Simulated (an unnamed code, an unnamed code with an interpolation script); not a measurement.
## From a coarse GW mesh to bands everywhere: Ga2O3 (C2/m)

Aim: the G0W0 bands of Ga2O3 (C2/m) along the symmetry lines, with the gap off the mesh.

Main program and level: unnamed code; LDA, Wannier functions and G0W0, plane waves, PAW.

**The experiments to reproduce.**

- Gap 4.5 eV: optical absorption edge from ellipsometry; spectroscopic ellipsometry; film (oxidised 75 nm GaSe layer, annealed at 800 C in oxygen) on Al2O3 (“Thin Ga2O3 Layers by Thermal Oxidation of van der Waals GaSe Nanostructures for Ultraviolet Photon Sensing”, 2024, pmc:11320379).

- Gap 5.135 eV: direct optical gap from Tauc plot, annealed film; UV-Vis absorption, Tauc plot; 300 K; film (RF sputtered on (0001) sapphire, annealed in air at 800 C, about 123 nm thick) (“High-Performance Deep Ultraviolet Photodetector Based on NiO/β-Ga2O3 Heterojunction”, 2020, pmc:7036083).

- Gap 4.88 eV: optical direct gap from Tauc plot; optical transmission, Tauc plot; film (as-deposited 50 nm PLD film, (-201) oriented) on c-plane sapphire (“beta-phase (AlxGa1-x)2O3 thin film with Al composition more than 70%”, 2020, arxiv:2005.05799).

- Gap 4.89 eV: direct optical gap from Tauc plot, N2-annealed; optical transmittance, Tauc extrapolation; film (RF-sputtered polycrystalline film, 120 nm, annealed at 800 C for 40 min in N2) on 4H-SiC (“Influence of Annealing Atmosphere on the Characteristics of Ga2O3/4H-SiC n-n Heterojunction Diodes”, 2020, pmc:7013600).

- Gap 4.98 eV: direct optical gap from Tauc plot, film annealed at 900 C; UV-Vis transmission and reflection, Tauc plot; film (80 nm PE-ALD film on sapphire, annealed in O2 at 900 C for 15 min) on sapphire (“Investigation of Ga2O3-Based Deep Ultraviolet Photodetectors Using Plasma-Enhanced Atomic Layer Deposition System”, 2020, pmc:7662978).

This is a selection; 6 further reports are not listed.

This is a report of a sequence of runs, with most program output left out.

### Step 1. The starting structure

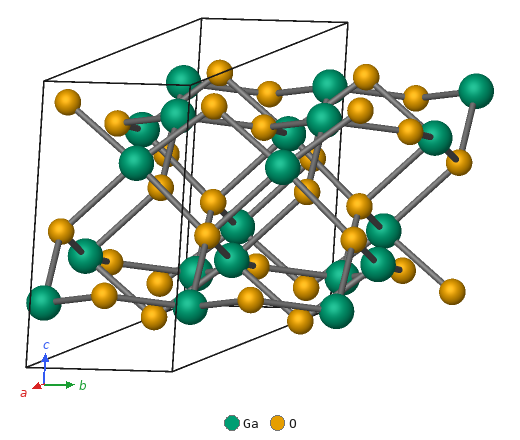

Start, viewed slightly off an axis; gallium teal, oxygen orange. 1×2×1 cells are drawn. This picture shows the conventional cell, with its axes. Some periodic images of atoms are drawn too.

Coordinates:

```cif
data_structure
_symmetry_space_group_name_H-M 'P 1'
_symmetry_Int_Tables_number 1
_cell_length_a 6.2930
_cell_length_b 6.2930
_cell_length_c 5.7981
_cell_angle_alpha 103.414
_cell_angle_beta 103.414
_cell_angle_gamma 27.928
_cell_volume 104.42
loop_
_atom_site_label
_atom_site_type_symbol
_atom_site_fract_x
_atom_site_fract_y
_atom_site_fract_z
_atom_site_occupancy
Ga1 Ga 0.09050 0.09050 0.79460 1
Ga2 Ga 0.90950 0.90950 0.20540 1
Ga3 Ga 0.65866 0.65866 0.31402 1
Ga4 Ga 0.34134 0.34134 0.68598 1
O5 O 0.16450 0.16450 0.10980 1
O6 O 0.83550 0.83550 0.89020 1
O7 O 0.17330 0.17330 0.56320 1
O8 O 0.82670 0.82670 0.43680 1
O9 O 0.49590 0.49590 0.25660 1
O10 O 0.50410 0.50410 0.74340 1
```

The cell and positions come from the Crystallography Open Database and are kept as given unless a step says otherwise.

### Step 2. LDA bands

The cheap functional maps the bands first; the places of the edges decide which points the dearer methods must see.

This step: DFT, LDA, plane waves, PAW; PAW set soft_1.

The input, input.yaml:

```yaml
crystal:
  lattice:
    - [6.107, -1.51855, 0.0]
    - [6.107, 1.51855, 0.0]
    - [-1.3859889, 0.0, 5.63000874]
  atoms:
    - { symbol: Ga, position: [0.0905, 0.0905, 0.7946] }
    - { symbol: Ga, position: [0.9095, 0.9095, 0.2054] }
    - { symbol: Ga, position: [0.65866, 0.65866, 0.31402] }
    - { symbol: Ga, position: [0.34134, 0.34134, 0.68598] }
    - { symbol: O, position: [0.1645, 0.1645, 0.1098] }
    - { symbol: O, position: [0.8355, 0.8355, 0.8902] }
    - { symbol: O, position: [0.1733, 0.1733, 0.5632] }
    - { symbol: O, position: [0.8267, 0.8267, 0.4368] }
    - { symbol: O, position: [0.4959, 0.4959, 0.2566] }
    - { symbol: O, position: [0.5041, 0.5041, 0.7434] }
kpoints:
  mp_grid: { grid: [4, 4, 2] }
  band_path:
    path:
      - [[0.0, 0.0, 0.0], [-0.2663944, 0.2663944, 0.0]]
      - [[-0.7336056, -0.2663944, 0.0], [-0.5, -0.5, 0.0], [0.0, 0.0, 0.0], [-0.5, -0.5, 0.5], [-0.74186107, -0.25813893, 0.5]]
      - [[-0.25813893, 0.25813893, 0.5], [0.0, 0.0, 0.5], [0.0, 0.0, 0.0]]
      - [[-0.5, 0.0, 0.5], [0.0, 0.0, 0.0], [-0.5, 0.0, 0.0]]
    npoints: 10
hamiltonian:
  xc: lda
  pseudopotentials: { kind: paw, paw: { folder: soft_1 }, xc_functional: pbe }
scf:
  occupations: { method: fermi_dirac, width: 0.02 }
  n_extra_bands: 55
output:
  eigenvalues: true
  fatbands: true
  write_density: true
  write_potential: true
  elf: true
  volumetric_format: npy
```

Command:

```bash
$ dft run input.yaml --threads 3 --pin off --max-ram 92160MiB --backend cuda --events-out ev --progress --plain --runs-dir out --devices 1 --max-vram 13GiB
```

The job ended after 9.4 s (1 × NVIDIA H100 80GB HBM3 (shared by 6 runs) with 3 threads of AMD EPYC 7R13 (Zen 3), shared host; peak memory 0.99 GiB).

This step gave:

```yaml
filled_bands: 44
gap: 2.319 eV
valence_top_at: k = (-0.548, -0.452, 0.500)
conduction_bottom_at: Γ
least_direct_gap: 2.350 eV
```

The gap is indirect, with the least direct gap 0.03 eV higher.

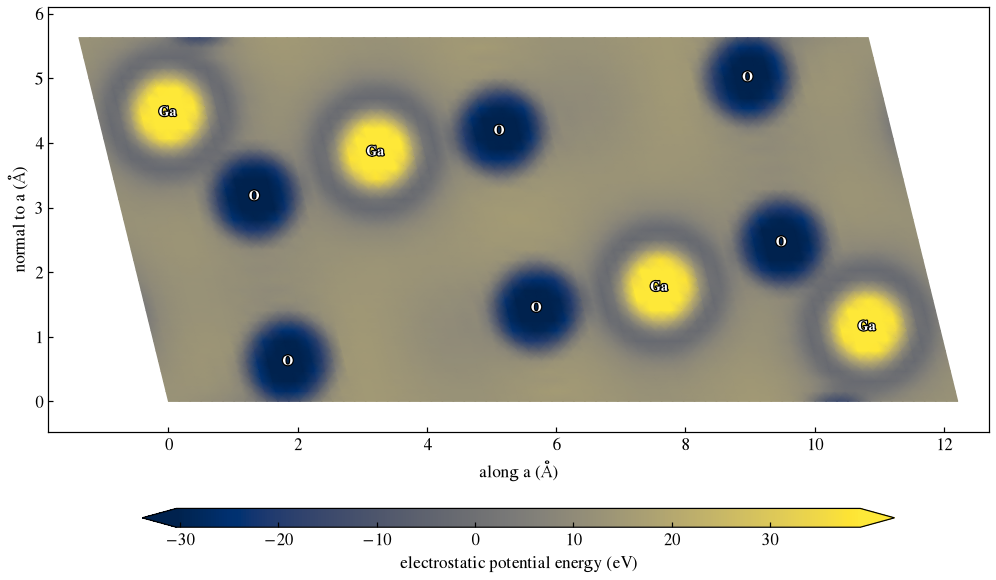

Electrostatic potential energy in the ac plane of the conventional cell at fractional y = 0.000, with atoms of Ga and O within 0.2 Å of it. With pseudopotentials it is smooth inside the atoms' cores, unlike the true potential.

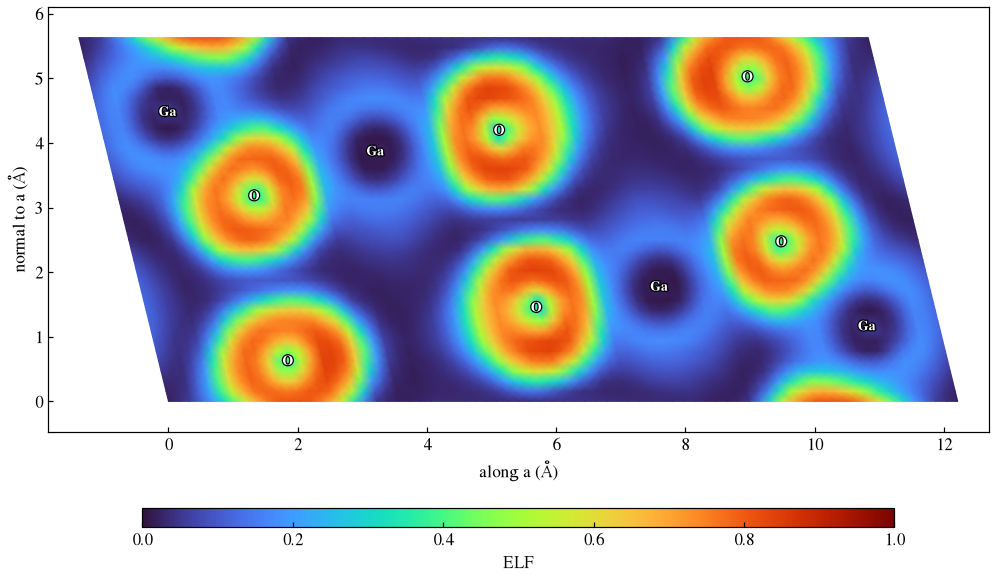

ELF in the ac plane of the conventional cell at fractional y = 0.000, with atoms of Ga and O within 0.2 Å of it. It is the smooth field of the valence electrons, not physical close to the nuclei.

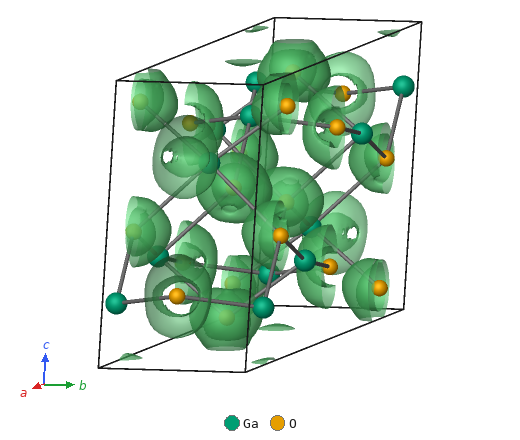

Surface of ELF = 0.76.

### Step 3. Wannier functions (Ga:4s Ga:4p O:2p) on 8×8×4

Localised functions give a small Hamiltonian that interpolates between mesh points at no cost.

This step: maximally localised Wannier functions, LDA, plane waves, PAW; PAW set soft_1.

input.yaml, the sections that differ from step 2:

```yaml
kpoints:
  mp_grid: { grid: [4, 4, 2] }
scf:
  occupations: { method: fixed }
  n_extra_bands: 55
output:
  wannier:
    kmesh: [8, 8, 4]
    projections:
      - { species: Ga, l: s, shell: 4 }
      - { species: Ga, l: p, shell: 4 }
      - { species: O, l: p, shell: 2 }
    minimise: true
    write_hr: true
    seedname: w
    conv_tol: 1.0e-06
    max_iter: 20000
    stability_check: false
    disentanglement:
      window: [0.52, 24.54]
      frozen_window: [0.52, 14.13]
      conv_tol: 1.0e-08
# crystal, hamiltonian: as in step 2
```

The job ended after 29 s (1 × NVIDIA H100 80GB HBM3 (shared by 6 runs) with 3 threads; peak memory 1.5 GiB).

Numbers from this step:

- gauge-invariant spread: 38.93 Å²
- diagonal spread: 0.09636 Å²
- off-diagonal spread: 5.668 Å²
- total spread: 44.70 Å²
- least projectability: 0.3174
- localisation steps: 163
- disentanglement steps: 336
- r.m.s. interpolation error: 6.13e-4 eV
- r.m.s. error near the gap: 7.24e-4 eV

Near the gap the model misses directly solved bands by 0.7 meV r.m.s. and by 13 meV at most in the window tested. This tests the starting bands, not the corrections carried with them.

Wannier functions, by row:

| function | x (Å) | y (Å) | z (Å) | spread (Å²) | nearest atom | distance (Å) |
| --- | --- | --- | --- | --- | --- | --- |
| 1 | -0.729 | 0 | 5.037 | 1.775 | Ga1 | 0.924 |
| 2 | 11.56 | 0 | 0.593 | 1.775 | Ga2 | 0.924 |
| 3 | 7.283 | 0 | 2.365 | 1.681 | Ga3 | 0.68 |
| 4 | 3.545 | 0 | 3.265 | 1.681 | Ga4 | 0.68 |
| 5 | -0.266 | 0 | 3.596 | 1.718 | Ga1 | 0.918 |
| 6 | 0.71 | 0 | 4.632 | 1.821 | Ga1 | 0.724 |
| 7 | 0.427 | 0 | 4.576 | 2.615 | Ga1 | 0.435 |
| 8 | 11.09 | 0 | 2.034 | 1.718 | Ga2 | 0.918 |
| 9 | 10.12 | 0 | 0.998 | 1.821 | Ga2 | 0.724 |
| 10 | 10.4 | 0 | 1.054 | 2.615 | Ga2 | 0.435 |
| 11 | 7.229 | 0 | 1.042 | 1.81 | Ga3 | 0.82 |
| 12 | 8.303 | 0 | 1.546 | 1.819 | Ga3 | 0.728 |
| 13 | 7.391 | 0 | 1.796 | 2.575 | Ga3 | 0.22 |
| 14 | 3.599 | 0 | 4.588 | 1.81 | Ga4 | 0.82 |
| 15 | 2.525 | 0 | 4.084 | 1.819 | Ga4 | 0.728 |
| 16 | 3.437 | 0 | 3.835 | 2.575 | Ga4 | 0.22 |
| 17 | 1.828 | 0 | 0.6 | 0.802 | O5 | 0.035 |
| 18 | 1.902 | 0 | 0.621 | 0.68 | O5 | 0.045 |
| 19 | 1.843 | 0 | 0.623 | 0.677 | O5 | 0.014 |
| 20 | 9 | 0 | 5.03 | 0.802 | O6 | 0.035 |
| 21 | 8.926 | 0 | 5.009 | 0.68 | O6 | 0.045 |
| 22 | 8.985 | 0 | 5.007 | 0.677 | O6 | 0.014 |
| 23 | 1.323 | 0 | 3.167 | 0.73 | O7 | 0.014 |
| 24 | 1.342 | 0 | 3.183 | 0.751 | O7 | 0.014 |
| 25 | 1.346 | 0 | 3.181 | 0.683 | O7 | 0.014 |
| 26 | 9.505 | 0 | 2.463 | 0.73 | O8 | 0.014 |
| 27 | 9.486 | 0 | 2.447 | 0.751 | O8 | 0.014 |
| 28 | 9.482 | 0 | 2.449 | 0.683 | O8 | 0.014 |
| 29 | 5.698 | 0 | 1.46 | 0.687 | O9 | 0.016 |
| 30 | 5.715 | 0 | 1.437 | 0.764 | O9 | 0.016 |
| 31 | 5.664 | 0 | 1.432 | 0.761 | O9 | 0.039 |
| 32 | 5.13 | 0 | 4.17 | 0.687 | O10 | 0.016 |
| 33 | 5.113 | 0 | 4.193 | 0.764 | O10 | 0.016 |
| 34 | 5.164 | 0 | 4.198 | 0.761 | O10 | 0.039 |

Frozen up to 6.32 eV; above it the model need not follow the bands. Electronic bands along the path, in eV, zero at the valence-band top:

| point | band 41 | band 42 | band 43 | band 44 | band 45 | band 46 | band 47 | band 48 |
| --- | --- | --- | --- | --- | --- | --- | --- | --- |
| Γ | -0.68 | -0.49 | -0.30 | -0.03 | 2.32 | 5.55 | 6.56 | 6.68 |
| C | -0.88 | -0.78 | -0.50 | -0.13 | 5.59 | 6.32 | 6.86 | 6.98 |
| jump to C2 | -0.88 | -0.78 | -0.50 | -0.13 | 5.59 | 6.32 | 6.86 | 6.98 |
| Y2 | -0.69 | -0.69 | -0.44 | -0.17 | 4.46 | 4.72 | 5.61 | 6.47 |
| Γ | -0.68 | -0.49 | -0.30 | -0.03 | 2.32 | 5.55 | 6.56 | 6.68 |
| M2 | -0.67 | -0.63 | -0.62 | -0.02 | 5.08 | 5.20 | 6.13 | 6.44 |
| D | -1.17 | -0.92 | -0.89 | -0.65 | 6.83 | 6.93 | 7.53 | 7.92 |
| jump to D2 | -1.17 | -0.92 | -0.89 | -0.65 | 6.83 | 6.93 | 7.53 | 7.92 |
| A | -0.68 | -0.65 | -0.52 | -0.32 | 4.68 | 4.80 | 6.61 | 7.23 |
| Γ | -0.68 | -0.49 | -0.30 | -0.03 | 2.32 | 5.55 | 6.56 | 6.68 |
| jump to L2 | -1.15 | -1.08 | -0.77 | -0.67 | 6.82 | 6.84 | 7.72 | 7.87 |
| Γ | -0.68 | -0.49 | -0.30 | -0.03 | 2.32 | 5.55 | 6.56 | 6.68 |
| V2 | -0.79 | -0.75 | -0.48 | -0.13 | 5.46 | 6.40 | 7.15 | 7.37 |

The same for Kohn-Sham, solved directly:

| point | band 41 | band 42 | band 43 | band 44 | band 45 | band 46 | band 47 | band 48 |
| --- | --- | --- | --- | --- | --- | --- | --- | --- |
| Γ | -0.68 | -0.49 | -0.30 | -0.03 | 2.32 | 5.55 | 6.53 | 6.61 |
| C | -0.87 | -0.78 | -0.50 | -0.13 | 5.59 | 6.31 | 6.80 | 6.93 |
| C2 | -0.87 | -0.78 | -0.50 | -0.13 | 5.59 | 6.31 | 6.80 | 6.93 |
| Y2 | -0.69 | -0.69 | -0.44 | -0.17 | 4.46 | 4.72 | 5.61 | 6.44 |
| Γ | -0.68 | -0.49 | -0.30 | -0.03 | 2.32 | 5.55 | 6.53 | 6.61 |
| M2 | -0.67 | -0.63 | -0.62 | -0.02 | 5.08 | 5.20 | 6.13 | 6.40 |
| D | -1.17 | -0.92 | -0.89 | -0.65 | 6.76 | 6.83 | 7.50 | 7.90 |
| D2 | -1.17 | -0.92 | -0.89 | -0.65 | 6.76 | 6.83 | 7.50 | 7.90 |
| A | -0.68 | -0.65 | -0.52 | -0.32 | 4.68 | 4.80 | 6.59 | 7.04 |
| Γ | -0.68 | -0.49 | -0.30 | -0.03 | 2.32 | 5.55 | 6.53 | 6.61 |
| L2 | -1.15 | -1.08 | -0.77 | -0.67 | 6.74 | 6.77 | 7.67 | 7.86 |
| Γ | -0.68 | -0.49 | -0.30 | -0.03 | 2.32 | 5.55 | 6.53 | 6.61 |
| V2 | -0.79 | -0.75 | -0.48 | -0.13 | 5.46 | 6.37 | 7.08 | 7.30 |

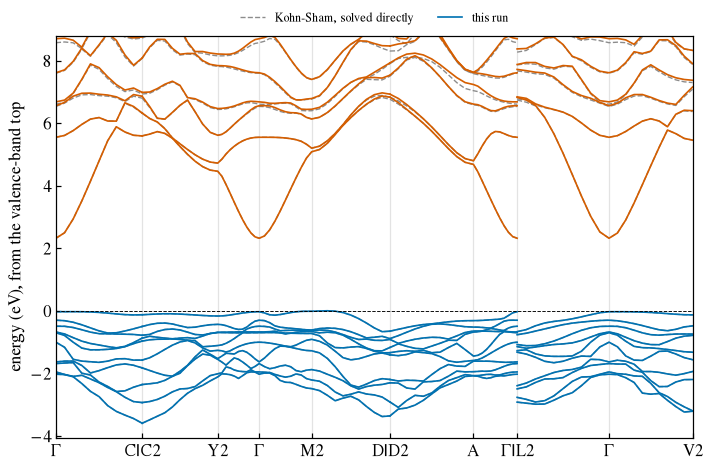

Electronic bands along the path; lines of filled and empty bands in two colours; dashed: Kohn-Sham, solved directly.

### Step 4. G0W0 at every point of the mesh: 4×4×2 mesh, 479 empty bands, screening to 160 eV, PAW set soft_1 files

Now the one-shot GW correction: screening in the RPA, then the self-energy of the levels asked for.

This step: G0W0 on LDA, plane waves, PAW; PAW set soft_1.

input.yaml, the sections that differ from step 3:

```yaml
scf:
  occupations: { method: fixed }
gw:
  n_empty_bands: 479
  ecut_chi: 160.0
  qp_bands: [v18, c3]
  screening: { model: contour_deformation }
# crystal, kpoints, hamiltonian: as in step 3
# output: removed
```

It took 52 s on 1 × NVIDIA H100 80GB HBM3 (shared by 6 runs) with 3 threads; peak memory 1.5 GiB.

This step gave:

- bands summed: 523
- RPA ε∞ on this mesh (eigenvalues): 4.086, 4.304, 4.578
- plane waves in the screening matrix: 473
- q-points in the mesh: 32
- G0W0 gap on the mesh: 4.244 eV
- k of the valence top: -0.5, -0.5, -0.5
- k of the conduction bottom: 0, 0, 0
- starting gap on the mesh: 2.334 eV
- Z at the valence top: 0.7570
- Z at the conduction bottom: 0.8228
- least direct G0W0 gap on the computed points: 4.274 eV

The gap on the mesh goes from 2.33 eV to 4.24 eV, a correction of +1.91 eV. Between the two edge states, bare exchange in place of the xc potential would open the gap by 10.49 eV, and correlation takes back 8.58 eV.

### Step 5. Interpolating the corrections

A script adds the corrections, carried to the Wannier functions and back, to the LDA levels, along the path and on a 18×18×9 mesh.

```
G0W0 gap over the zone     : 4.225 eV
conduction bottom at       : Γ
starting gap over the zone : 2.319 eV
least direct G0W0 gap      : 4.275 eV
G0W0 gap on the mesh       : 4.244 eV
valence width, start       : 7.159 eV
valence width, G0W0        : 7.266 eV
gap by a rigid shift       : 4.228 eV
```

Levels solved directly plus the interpolated quasiparticle correction. Limits: finite bands, cutoff and mesh; no spin-orbit coupling; coarse k mesh. Quasiparticle bands along the path, in eV, zero at the valence-band top of each set:

| point | band 41 | band 42 | band 43 | band 44 | band 45 |
| --- | --- | --- | --- | --- | --- |
| Γ | -0.63 | -0.50 | -0.27 | -0.05 | 4.23 |
| C | -0.88 | -0.82 | -0.55 | -0.24 | 7.73 |
| jump to C2 | -0.88 | -0.82 | -0.55 | -0.24 | 7.73 |
| Y2 | -0.68 | -0.66 | -0.46 | -0.24 | 6.57 |
| Γ | -0.63 | -0.50 | -0.27 | -0.05 | 4.23 |
| M2 | -0.67 | -0.63 | -0.60 | -0.02 | 7.26 |
| D | -1.28 | -1.06 | -0.99 | -0.75 | 9.06 |
| jump to D2 | -1.28 | -1.06 | -0.99 | -0.75 | 9.06 |
| A | -0.75 | -0.59 | -0.49 | -0.34 | 6.78 |
| Γ | -0.63 | -0.50 | -0.27 | -0.05 | 4.23 |
| jump to L2 | -1.27 | -1.23 | -0.86 | -0.78 | 9.04 |
| Γ | -0.63 | -0.50 | -0.27 | -0.05 | 4.23 |
| V2 | -0.79 | -0.78 | -0.50 | -0.25 | 7.55 |

The same for LDA:

| point | band 41 | band 42 | band 43 | band 44 | band 45 |
| --- | --- | --- | --- | --- | --- |
| Γ | -0.68 | -0.49 | -0.30 | -0.03 | 2.32 |
| C | -0.87 | -0.78 | -0.50 | -0.13 | 5.59 |
| C2 | -0.87 | -0.78 | -0.50 | -0.13 | 5.59 |
| Y2 | -0.69 | -0.69 | -0.44 | -0.17 | 4.46 |
| Γ | -0.68 | -0.49 | -0.30 | -0.03 | 2.32 |
| M2 | -0.67 | -0.63 | -0.62 | -0.02 | 5.08 |
| D | -1.17 | -0.92 | -0.89 | -0.65 | 6.76 |
| D2 | -1.17 | -0.92 | -0.89 | -0.65 | 6.76 |
| A | -0.68 | -0.65 | -0.52 | -0.32 | 4.68 |
| Γ | -0.68 | -0.49 | -0.30 | -0.03 | 2.32 |
| L2 | -1.15 | -1.08 | -0.77 | -0.67 | 6.74 |
| Γ | -0.68 | -0.49 | -0.30 | -0.03 | 2.32 |
| V2 | -0.79 | -0.75 | -0.48 | -0.13 | 5.46 |

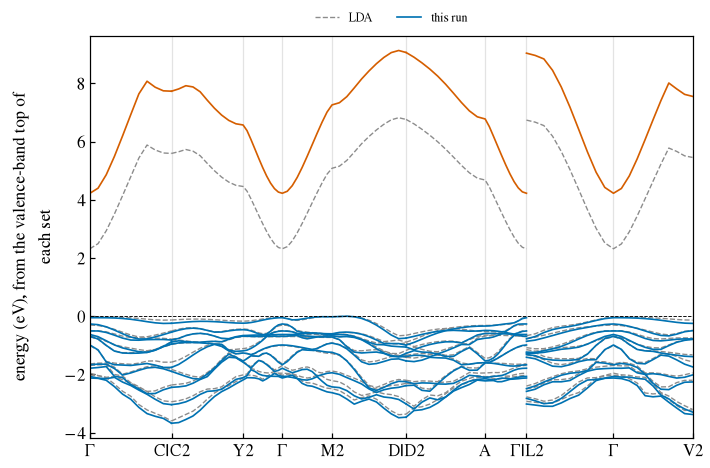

Quasiparticle bands along the path; lines of filled and empty bands in two colours; dashed: LDA.

(Part 1 of 2 ends here.)

[Paths, hosts, dates, memory and timing lines, banners, echoed tables and standing remarks are left out of the program output.]

[Logs are printed without paths, hosts, clocks, repeated set-up lines and the standing remarks that a program may print on its own settings, such as how far it seeks lower states.]

[Runs of the session that timed out or met a known fault of the program may be left out.]

[Hosts, paths, dates, database ids (printed as entryN), source tags and the programs' standing remarks are cut or masked in the printed files.]
